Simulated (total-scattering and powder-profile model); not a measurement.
# FeNi₃ on a powder diffractometer, simulated

Awaruite (FeNi₃) (space group Pm3̄m, No. 221), a = 3.545 Å. The scan is simulated, not measured: kinematic lines for X-rays of 0.7293 Å, an instrument's peak width, crystallites of 25 nm and a microstrain of 0.02 %, a background and counting noise; each point is the mean of 23 steps.

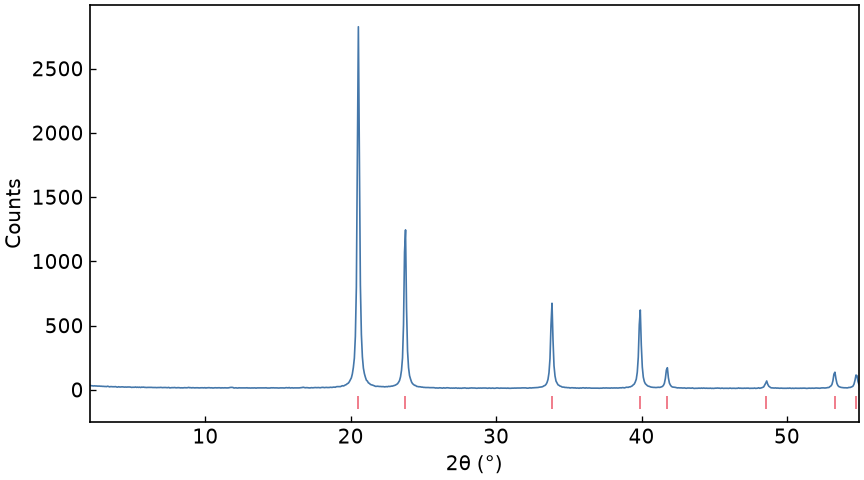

The ticks mark the lines that reach 0.4 % of the strongest; all seven that reach 3 % of the strongest form maxima of their own. The highest peak, at 20.53°, is (111) with d = 2.047 Å.
